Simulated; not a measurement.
NaNiO2: single-point calculation

System: NaNiO2 (C2/m, 4 atoms in the cell).
Method: DFT r2SCAN, scalar-relativistic, plane waves, PAW, spin-polarised.

The structure derives from an entry of the Crystallography Open Database. Figures and captions count atoms from 1; the log counts them from 0 in places.

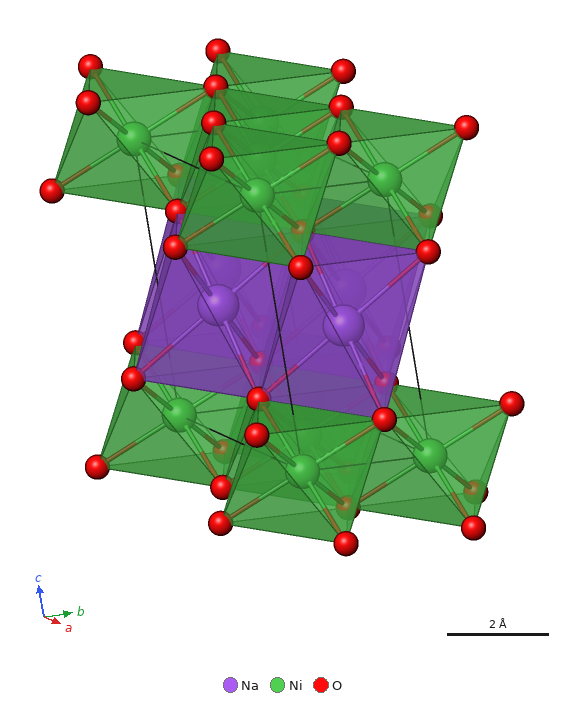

Fig. 1: The structure as given in the input (polyhedral view of the cell 2 times as large as that of the calculation, set on its symmetry axes, seen slightly off an axis; polyhedra are completed across the faces of the cell). An atom can appear more than once, as a periodic image.

### The input
```yaml
crystal:
  lattice:
    - [2.665, -1.43, 0.0]
    - [2.665, 1.43, 0.0]
    - [-1.95766, 0.0, 5.236]
  atoms:
    - { symbol: Na, position: [0.5, 0.5, 0.5] }
    - { symbol: Ni, position: [0.0, 0.0, 0.0], spin: 2.0 }
    - { symbol: O, position: [0.278, 0.278, 0.795] }
    - { symbol: O, position: [0.722, 0.722, 0.205] }
basis:
  ecutwfc: 500
kpoints:
  mp_grid: { grid: [8, 8, 4] }
hamiltonian:
  xc: r2scan
scf:
  occupations: { method: gaussian, width: 0.1 }
  lower_state_search: "off"
output:
  forces: true
  stress: true
  eigenvalues: true
  populations: true
magnetization:
  spin_polarized: true
```

Run on 1 thread of Arm Neoverse V1, 24 GiB of memory available, shared host.

Launched with:
```bash
dft run input.yaml --threads 1 --pin off --max-ram 2560MiB --backend cpu --events-out ev --progress --plain --runs-dir out
```

### Log
```
Engine: dft, aarch64-unknown-linux-gnu
Pseudopotentials: kind: paw
Pseudopotential: Na, paw, valence charge 9, recommended cutoff 500 eV (meta_gga), Na.paw
Pseudopotential: Ni, paw, valence charge 18, recommended cutoff 500 eV (meta_gga), Ni.paw
Pseudopotential: O, paw, valence charge 6, recommended cutoff 500 eV (meta_gga), O.paw
Functional definition: r2SCAN
  parameter k0 = 0.174
  parameter k1 = 0.065
  parameter a1 = 4.9479
  exchange = r2scan_x(k0 = k0, k1 = k1, a1 = a1)
  correlation = r2scan_c
Crystal: 4 atoms, lattice volume = 39.908 Å³
Basis set: ecut = 500 eV, 1021 PW (Γ), exchange–correlation on 96×96×180 points (64 copies of the dense FFT grid, shifted against one another)
Bands: 25, of which v1, the nominal top of the filled ones, is band 20 counted from 1 (19 counted from 0)
Symmetry: 4 space group operations
Space group: C2/m (ITA 12), of the structure as read, at distance tolerance 3.4e-5 Å
Magnetic group: BNS 12.58 (UNI 65), of the structure as read, at distance tolerance 3.4e-5 Å
k-points: 78 of 256
Non-local potential: Na, projectors of the file, l = 0: 3, l = 1: 2, l = 2: 1
Non-local potential: Ni, projectors of the file, l = 0: 3, l = 1: 2, l = 2: 3, l = 3: 1
Non-local potential: O, projectors of the file, l = 0: 2, l = 1: 2, l = 2: 1
PAW form: soft (Blöchl's): semilocal exchange-correlation on the pseudo side does not see the compensation charge
PAW frozen core: Na, regenerated for the run's functional (the file was generated under x = pbe(κ = 0.804, μ = 0.2195149727645171), c = pbe(β = 0.06672455060314922))
PAW frozen core: Ni, regenerated for the run's functional (the file was generated under x = pbe(κ = 0.804, μ = 0.2195149727645171), c = pbe(β = 0.06672455060314922))
PAW frozen core: O, regenerated for the run's functional (the file was generated under x = pbe(κ = 0.804, μ = 0.2195149727645171), c = pbe(β = 0.06672455060314922))
PAW one-centre angular grid: Na, 302 points (default); XC on 339 of its mesh's 2595 points in the sphere
PAW one-centre angular grid: Ni, 590 points (default); XC on 160 Gauss nodes
PAW one-centre angular grid: O, 302 points (default); XC on 160 Gauss nodes
Initial density: superposition of atomic densities (chi_scale 0.1, normalization cell, long waves kept (reshape's long-wave potential 0.10 eV rms))
Starting moments: Σ|m| = 2 μB on 1 of 4 sites
Initial wavefunctions: pseudopotential atomic-orbital guess
Functional: x = r2scan, c = r2scan; τ floored in thin density (d = 2e-4 eV/Å³)
SCF iter   1: F=-8453.789472 eV  HF=-8473.164050 eV  |F-HF|=1.94e1  |Δ(HF+E_count)|=         —  Δρ=2.32e-1 (↑6.57e-2 ↓2.32e-1)  dr2=2.20e1  dr2_τ=6.82e-2  dr2_m=3.54e0  M=0.911 μB ∫|m|=0.934 μB  β_m=0.30  ethr=3.10e-3  ⟨swp⟩=5.4  Hψ=15367  notcnv=0
preconditioner: auto → Kerker (q_TF=auto, 2.718 Å⁻¹)  [metal: Δε(μ)=0.016 eV  Ē_g=18.430 eV  σ=0.100 eV  W_gap=0.09  n_scr=16 (ndim 8)  ℏωp=31.7 eV  f_vac=0.000  D(μ)=1.85/eV (n_scr^D=18)]
spin=Collinear: Kerker preconditioning applied to the charge; magnetization (m = ρ↑ − ρ↓) channel mixes plain (no charge-response kernel on spin).
SCF iter   2: F=-8468.478579 eV  HF=-8470.928273 eV  |F-HF|=2.45e0  |Δ(HF+E_count)|=    2.24e0  Δρ=7.16e-2 (↑7.16e-2 ↓5.11e-2)  dr2=3.20e0  dr2_τ=1.08e-1  dr2_m=3.21e-1  M=1.737 μB ∫|m|=1.749 μB  β_m=0.30  ethr=3.10e-3  ⟨swp⟩=4.1  Hψ=10513  notcnv=0  defer=107  κ⁻¹=1.0e0(r=1)
SCF iter   3: F=-8471.022551 eV  HF=-8470.950481 eV  |F-HF|=7.21e-2  |Δ(HF+E_count)|=   2.22e-2  Δρ=7.28e-2 (↑6.55e-2 ↓7.28e-2)  dr2=8.44e-1  dr2_τ=2.33e-2  dr2_m=1.36e0  M=1.102 μB ∫|m|=1.276 μB  β_m=0.65  ethr=3.10e-3  ⟨swp⟩=2.7  Hψ=7710  notcnv=0  defer=111
Mixer restart at iter 3: flushing history
spin-set hold released at iteration 3 (the charge has settled, or the pull on large starting moments outlasts its swing): the magnetisation degrees of freedom join the quasi-Newton model from the next iteration; the mixer history was flushed
SCF iter   4: F=-8471.181244 eV  HF=-8471.009169 eV  |F-HF|=1.72e-1  |Δ(HF+E_count)|=   5.87e-2  Δρ=3.88e-2 (↑3.62e-2 ↓3.88e-2)  dr2=5.69e-1  dr2_τ=8.32e-3  dr2_m=2.74e-1  M=1.001 μB ∫|m|=1.231 μB  β_m=1.20  ethr=2.16e-3  ⟨swp⟩=2.0  Hψ=6037  notcnv=0  defer=115  κ⁻¹=1.0e0(r=1)
SCF iter   5: F=-8471.269668 eV  HF=-8471.159561 eV  |F-HF|=1.10e-1  |Δ(HF+E_count)|=   1.50e-1  Δρ=1.45e-2 (↑1.41e-2 ↓1.45e-2)  dr2=3.03e-1  dr2_τ=2.15e-3  dr2_m=3.54e-3  M=1.000 μB ∫|m|=1.215 μB  β_m=1.20  ethr=1.46e-3  ⟨swp⟩=2.7  Hψ=7257  notcnv=0  defer=126  κ⁻¹=2.5e-2(r=2)
SCF iter   6: F=-8471.335770 eV  HF=-8471.389873 eV  |F-HF|=5.41e-2  |Δ(HF+E_count)|=   2.30e-1  Δρ=9.35e-3 (↑9.35e-3 ↓8.61e-3)  dr2=1.59e-1  dr2_τ=6.87e-4  dr2_m=7.35e-3  M=1.000 μB ∫|m|=1.185 μB  β_m=1.20  ethr=7.76e-4  ⟨swp⟩=2.0  Hψ=8814  notcnv=0  defer=140  κ⁻¹=2.3e-2(r=3)
SCF iter   7: F=-8471.362804 eV  HF=-8471.387748 eV  |F-HF|=2.49e-2  |Δ(HF+E_count)|=   2.13e-3  Δρ=5.98e-3 (↑5.10e-3 ↓5.98e-3)  dr2=6.50e-2  dr2_τ=3.83e-4  dr2_m=6.29e-4  M=1.000 μB ∫|m|=1.143 μB  β_m=1.20  ethr=4.09e-4  ⟨swp⟩=2.3  Hψ=8256  notcnv=0  defer=140  κ⁻¹=6.2e-3(r=4)
SCF iter   8: F=-8471.384958 eV  HF=-8471.383325 eV  |F-HF|=1.63e-3  |Δ(HF+E_count)|=   4.42e-3  Δρ=6.23e-3 (↑5.42e-3 ↓6.23e-3)  dr2=2.66e-2  dr2_τ=3.00e-4  dr2_m=4.77e-3  M=1.000 μB ∫|m|=1.132 μB  β_m=1.20  ethr=1.67e-4  ⟨swp⟩=2.0  Hψ=5225  notcnv=0  defer=137  κ⁻¹=5.1e-3(r=5)
SCF iter   9: F=-8471.397052 eV  HF=-8471.397110 eV  |F-HF|=5.83e-5  |Δ(HF+E_count)|=   1.38e-2  Δρ=3.34e-3 (↑3.11e-3 ↓3.34e-3)  dr2=1.12e-2  dr2_τ=7.15e-5  dr2_m=7.27e-5  M=1.000 μB ∫|m|=1.126 μB  β_m=1.20  ethr=6.82e-5  ⟨swp⟩=2.1  Hψ=7478  notcnv=0  defer=138  κ⁻¹=5.2e-4(r=6)
SCF iter  10: F=-8471.399937 eV  HF=-8471.399834 eV  |F-HF|=1.03e-4  |Δ(HF+E_count)|=   2.72e-3  Δρ=2.62e-3 (↑1.22e-3 ↓2.62e-3)  dr2=3.01e-3  dr2_τ=3.35e-5  dr2_m=6.07e-4  M=1.000 μB ∫|m|=1.125 μB  β_m=1.20  ethr=2.87e-5  ⟨swp⟩=2.4  Hψ=6190  notcnv=0  defer=138  κ⁻¹=2.5e-4(r=7)
SCF iter  11: F=-8471.400235 eV  HF=-8471.400514 eV  |F-HF|=2.79e-4  |Δ(HF+E_count)|=   6.80e-4  Δρ=1.07e-3 (↑1.02e-3 ↓1.07e-3)  dr2=1.20e-3  dr2_τ=1.64e-5  dr2_m=1.75e-6  M=1.000 μB ∫|m|=1.124 μB  β_m=1.20  ethr=7.71e-6  ⟨swp⟩=1.7  Hψ=4567  notcnv=0  defer=138  κ⁻¹=1.4e-4(r=8)
SCF iter  12: F=-8471.400225 eV  HF=-8471.400268 eV  |F-HF|=4.32e-5  |Δ(HF+E_count)|=   2.46e-4  Δρ=1.09e-3 (↑7.11e-4 ↓1.09e-3)  dr2=7.96e-4  dr2_τ=4.30e-6  dr2_m=2.72e-5  M=1.000 μB ∫|m|=1.124 μB  β_m=1.20  ethr=3.09e-6  ⟨swp⟩=2.7  Hψ=7030  notcnv=0  defer=138  κ⁻¹=1.2e-4(r=8)
SCF iter  13: F=-8471.400463 eV  HF=-8471.400383 eV  |F-HF|=8.00e-5  |Δ(HF+E_count)|=   1.14e-4  Δρ=5.65e-4 (↑4.93e-4 ↓5.65e-4)  dr2=2.31e-4  dr2_τ=1.23e-6  dr2_m=1.82e-6  M=1.000 μB ∫|m|=1.124 μB  β_m=1.20  ethr=2.04e-6  ⟨swp⟩=1.0  Hψ=4413  notcnv=0  defer=138  κ⁻¹=8.2e-5(r=8)
SCF iter  14: F=-8471.400513 eV  HF=-8471.400489 eV  |F-HF|=2.47e-5  |Δ(HF+E_count)|=   1.06e-4  Δρ=3.32e-4 (↑2.76e-4 ↓3.32e-4)  dr2=8.02e-5  dr2_τ=4.68e-7  dr2_m=7.21e-7  M=1.000 μB ∫|m|=1.124 μB  β_m=1.20  ethr=5.93e-7  ⟨swp⟩=1.0  Hψ=4377  notcnv=0  defer=138  κ⁻¹=5.6e-5(r=8)
SCF iter  15: F=-8471.400531 eV  HF=-8471.400525 eV  |F-HF|=6.58e-6  |Δ(HF+E_count)|=   3.59e-5  Δρ=7.49e-5 (↑7.34e-5 ↓7.49e-5)  dr2=4.39e-6  dr2_τ=7.81e-8  dr2_m=1.36e-7  M=1.000 μB ∫|m|=1.125 μB  β_m=1.20  ethr=2.06e-7  ⟨swp⟩=2.2  Hψ=5944  notcnv=0  defer=139  κ⁻¹=1.8e-5(r=8)
SCF iter  16: F=-8471.400533 eV  HF=-8471.400528 eV  |F-HF|=4.46e-6  |Δ(HF+E_count)|=   3.90e-6  Δρ=6.14e-5 (↑6.14e-5 ↓5.95e-5)  dr2=1.92e-6  dr2_τ=3.53e-8  dr2_m=6.84e-9  M=1.000 μB ∫|m|=1.125 μB  β_m=1.20  ethr=1.13e-8  ⟨swp⟩=2.3  Hψ=5401  notcnv=0  defer=139  κ⁻¹=1.1e-5(r=8)
SCF iter  17: F=-8471.400534 eV  HF=-8471.400533 eV  |F-HF|=2.29e-7  |Δ(HF+E_count)|=   4.93e-6  Δρ=1.76e-5 (↑1.76e-5 ↓1.66e-5)  dr2=2.15e-7  dr2_τ=6.76e-9  dr2_m=5.38e-9  M=1.000 μB ∫|m|=1.125 μB  β_m=1.20  ethr=4.93e-9  ⟨swp⟩=2.0  Hψ=6796  notcnv=0  defer=139  κ⁻¹=3.2e-5(r=8)
SCF iter  18: F=-8471.400534 eV  HF=-8471.400533 eV  |F-HF|=2.77e-7  |Δ(HF+E_count)|=   2.63e-8  Δρ=1.22e-5 (↑1.15e-5 ↓1.22e-5)  dr2=8.30e-8  dr2_τ=2.65e-9  dr2_m=3.22e-9  M=1.000 μB ∫|m|=1.125 μB  β_m=1.20  ethr=2.56e-10  ⟨swp⟩=8.8  Hψ=18619  notcnv=0  κ⁻¹=7.0e-6(r=8)
SCF iter  19: F=-8471.400534 eV  HF=-8471.400534 eV  |F-HF|=6.73e-8  |Δ(HF+E_count)|=   2.47e-7  Δρ=6.86e-6 (↑6.86e-6 ↓6.24e-6)  dr2=2.84e-8  dr2_τ=4.80e-10  dr2_m=1.11e-9  M=1.000 μB ∫|m|=1.125 μB  ethr=2.13e-10  ⟨swp⟩=5.0  Hψ=16412  notcnv=0
SCF 1 converged in 19 iterations: F = -8471.400534 eV  dr2 = 2.84e-8
  greatest PAW one-centre occupation: 1.002 electrons in one spin orbital (limit 2), on the Ni atom at site 1 (counted from 0), in its partial waves of l = 1
```

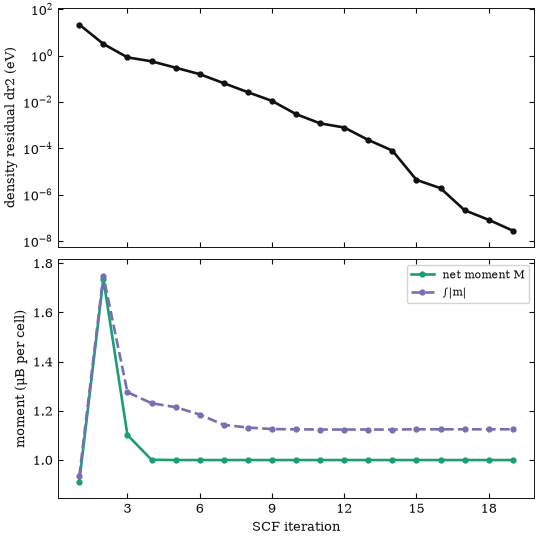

Fig. 2: Convergence of the self-consistent field: density residual dr2 and magnetic moment against the SCF iteration. The residual falls at every step. The net moment goes from 0.9 to 1.0 μB per cell, with excursions between 0.9 and 1.7 on the way.

```
this state was not tested for a lower state beside it, because the mixer in use, unlike msr1, does not test its closes by its own steps (another_mixer; see scf.mixing.algorithm and scf.lower_state_search)
SCF converged after 19 iterations
Magnetization: 1.0000 μB (20.0000 up, 19.0000 down)
Absolute magnetization: 1.1312 μB (∫|ρ↑−ρ↓|, with the PAW one-centre terms)
Spin contamination: 0.0318 ħ² per cell (⟨S²⟩ above its minimum at these occupations)
Per-site moments (μB) at R_I (Å): [(0.0021341023112953984, 0.9450107060110879), (0.8783467799310359, 0.8050066510995131), (0.04553304701368703, 0.8050066510995131), (0.045533047013686996, 0.8050066510995132)]
Free energy (F): -8471.400534 eV
Harris-Foulkes:  -8471.400534 eV  (|F-HF|=6.73e-8)
Internal energy: -8471.399789 eV  (E = F + TS)
E sigma→0 (E₀):  -8471.400161 eV
Entropy (-TS):   -0.000744 eV (-0.186 meV/atom)
Fermi energy:    9.164960 eV
--- Per-component energies (eV) ---
  E_band       = -640.317858
  E_kinetic    = 747.202317
  E_local      = -6201.110811  (includes V_loc(G=0)·N_el)
  E_nonlocal   = 848.945091
  E_hartree    = 2497.528993
  E_xc         = -261.563495
  E_vxc        = -381.426955  (∫ρ·V_xc dr)
  E_paw        = -2226.193984  (= ΣΔE_a)
  E_vpaw       = -675.393078  (= ΣTr[D̂ρ^β])
  E_aug_tail   = 0.002526  (compensation charges beyond the density's cutoff)
  E_vtau       = 26.414289  (kinetic-family band-sum trace: ∫τ·v_τ [+ j·A + Jᵃ·Aᵃ] dr)
  E_ewald      = -3875.820207
  E_core_change = -0.390218  (= ΣΔE_core)
  E_smearing   = -0.000744  (= −TS)
  E_closure    = 0.000000  (closes the sum)
  Σ components = -8471.400534   (vs F -8471.400534, Δ=0.00e0)
--- Forces (eV/Å), atoms counted from 1 ---
  atom   1  Na     0.00000000     0.00000000     0.00000000
  atom   2  Ni     0.00000000     0.00000000    -0.00000000
  atom   3  O      0.39370623    -0.00000000     1.04211771
  atom   4  O     -0.39370623     0.00000000    -1.04211771
  max |Σ_I F_I| component: 2.22e-16 eV/Å
--- Stress (GPa, compression-positive) ---
       -4.386944       0.000000      -2.746631
        0.000000      -7.613931       0.000000
       -2.747210       0.000000      -7.304357
  P = ⅓ Tr σ = -6.4351 GPa (-64.351 kbar)
--- Band table (eV; the first three rows and the last of 156) ---
  k-point 0 ↑: bands = ["-99.4322", "-58.3281", "-58.3201", "-58.2412", "-43.4836", "-14.0256", "-13.8301", "-13.8229", "-10.8705", "-9.4000", "2.8008", "3.8617", "3.9273", "6.1046", "6.6069", "7.1410", "7.2905", "7.3591", "7.3845", "9.0887", "10.0950", "13.6187", "17.4995", "19.7700", "25.4625"]
  k-point 1 ↑: bands = ["-99.4322", "-58.3282", "-58.3201", "-58.2412", "-43.4836", "-14.0441", "-13.8301", "-13.8229", "-10.7390", "-9.5349", "3.0657", "3.8794", "3.9369", "6.0984", "6.4988", "6.6075", "7.3235", "7.3430", "7.4412", "9.1248", "10.1252", "14.3441", "17.1146", "19.5820", "25.3427"]
  k-point 2 ↑: bands = ["-99.4322", "-58.3281", "-58.3201", "-58.2412", "-43.4836", "-14.0620", "-13.8301", "-13.8229", "-10.5713", "-9.7061", "3.3935", "3.9141", "3.9466", "5.8898", "6.1328", "6.6081", "7.2885", "7.3028", "7.4675", "9.1582", "10.1547", "15.8276", "15.8835", "19.4678", "25.2593"]
  k-point 77 ↓: bands = ["-97.7381", "-57.0241", "-57.0146", "-56.0198", "-43.4614", "-14.1197", "-13.8780", "-13.8605", "-9.5433", "-9.5187", "2.9257", "4.0955", "4.8486", "5.0852", "6.1491", "6.4474", "7.3591", "7.3971", "7.8335", "10.9346", "11.0505", "18.7358", "19.2388", "20.3267", "21.3308"]
--- Löwdin populations: 4 sites ---
  site symbol       q [e]    m [muB]
     0     Na      8.2494     0.0047
     1     Ni     16.7347     0.8694
     2      O      6.9309     0.0627
     3      O      6.9309     0.0627
  spilling = 0.003953 (of n_electrons = 39.000000)
```

### File populations.tsv
```
# site	symbol	l	j	q_up	q_dn
# orbitals = lowdin
# n_electrons = 39.000000
# spilling = 0.003953
0	Na	0_2S	-	0.987986	0.987900
0	Na	0_3S	-	0.141525	0.136951
0	Na	1_2P	-	2.997564	2.997478
1	Ni	0_3S	-	0.997259	0.997362
1	Ni	0_4S	-	0.242113	0.239075
1	Ni	1_3P	-	2.998959	2.998922
1	Ni	2_3D	-	4.563711	3.697312
2	O	0_2S	-	0.930483	0.918985
2	O	1_2P	-	2.566286	2.515102
3	O	0_2S	-	0.930483	0.918985
3	O	1_2P	-	2.566286	2.515102
```

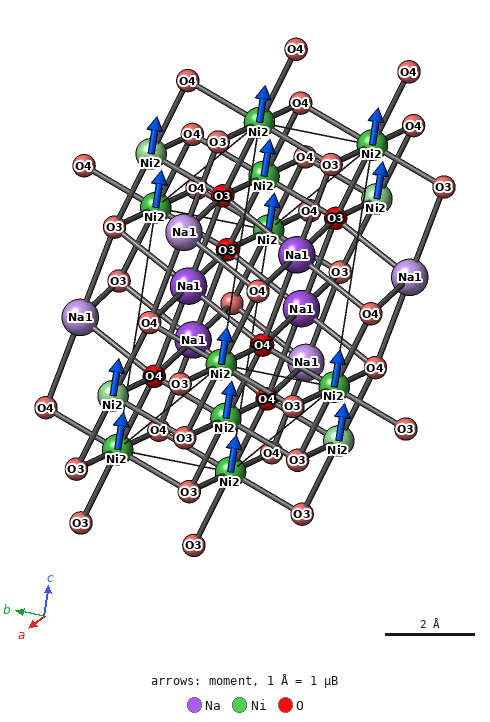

Fig. 3: Magnetic moments of the sites as blue arrows (ball-and-stick view of the cell 2 times as large as that of the calculation, set on its symmetry axes, seen at an oblique angle; neighbours outside the cell are drawn fainter; atoms are numbered from 1 in the order of the input); small moments hardly show. The run is collinear, so the axis drawn is arbitrary. Site moments: Ni2 (0.88 μB). They are counted near the atoms and needn't add up to the moment of the cell.

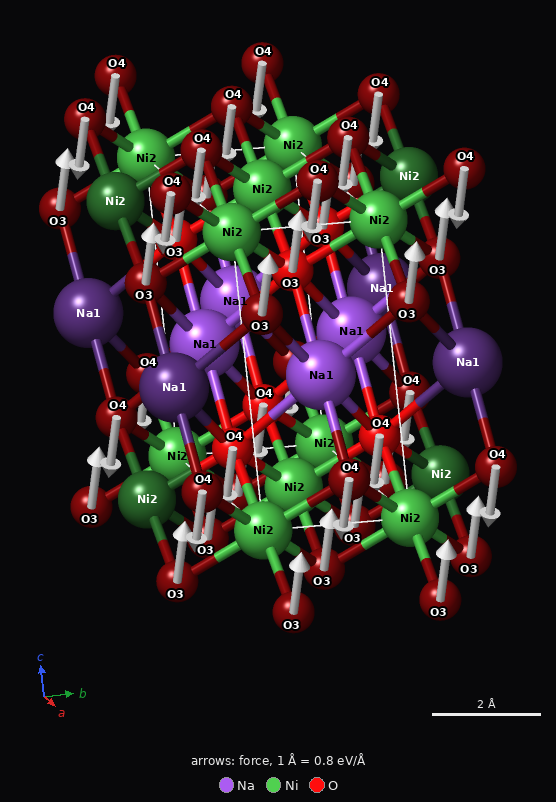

Fig. 4: Forces on the atoms as white arrows (ball-and-stick view of the cell 2 times as large as that of the calculation, set on its symmetry axes, seen slightly off an axis; neighbours outside the cell are drawn fainter; atoms are numbered from 1 in the order of the input). The largest act on O3, O4 (1.11 eV/Å). The geometry is not a stationary point of this energy.

### Key numbers

- outcome: converged
- space group (tolerance 0.01 Å): C2/m (12)
- electrons treated: 39
- free energy: −8471.4005 eV
- Fermi energy: 9.165 eV
- gap on the k-point mesh: 0.01 eV
- net moment of the cell: 1.00 μB
- integrated absolute moment: 1.13 μB
- pressure: −6.44 GPa
- largest force (length of the vector): 1.114 eV/Å
- wall time: 47 s
- peak memory: 0.53 GiB

The electronic state found may not be the lowest one. Warnings of the run: the state was not tested for a lower one. The cell is under a tension of 6.4 GPa at this level, so it is not at its equilibrium volume.
